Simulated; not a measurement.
# Real and imaginary parts of ε for CaF₂

Fluorite (CaF₂), space group Fm3̄m (No. 225), with a = 5.462 Å. The response was computed with PBE, for independent particles, on a mesh of 8 × 8 × 8 k-points, with Gaussian lines of 0.25 eV full width.

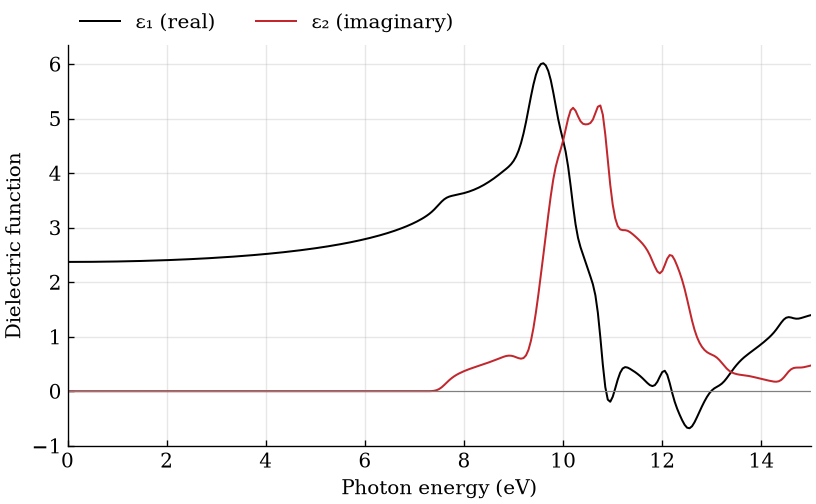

With the ions held still, the dielectric constant at zero frequency is 2.37; its root, 1.54, is the refractive index between the lattice vibrations and the gap. ε₂ is largest at 10.8 eV, where it reaches 5.24, with a further clear peak at 12.2 eV. The smallest vertical gap on the mesh is 7.56 eV.

Weak waves in the curves can still stem from the k-mesh. The attraction between electron and hole is left out; with a gap this wide it binds excitons that shape the first part of a measured spectrum. Local fields are left out too. The smallest gap of all, 7.33 eV on the mesh, is indirect; the weak absorption that sets in there needs phonons and is missing here. PBE as a rule gives too small gaps, so direct absorption probably starts at a higher energy in the real crystal.

Cost of the run (SCF and optical response, PBE, CaF2, 3 atoms, k-mesh 7×7×7, cutoff 420 eV, dense mesh 8×8×8): 2.8 s of wall time on 4 threads of Intel Xeon Platinum 8488C (Sapphire Rapids), shared host.
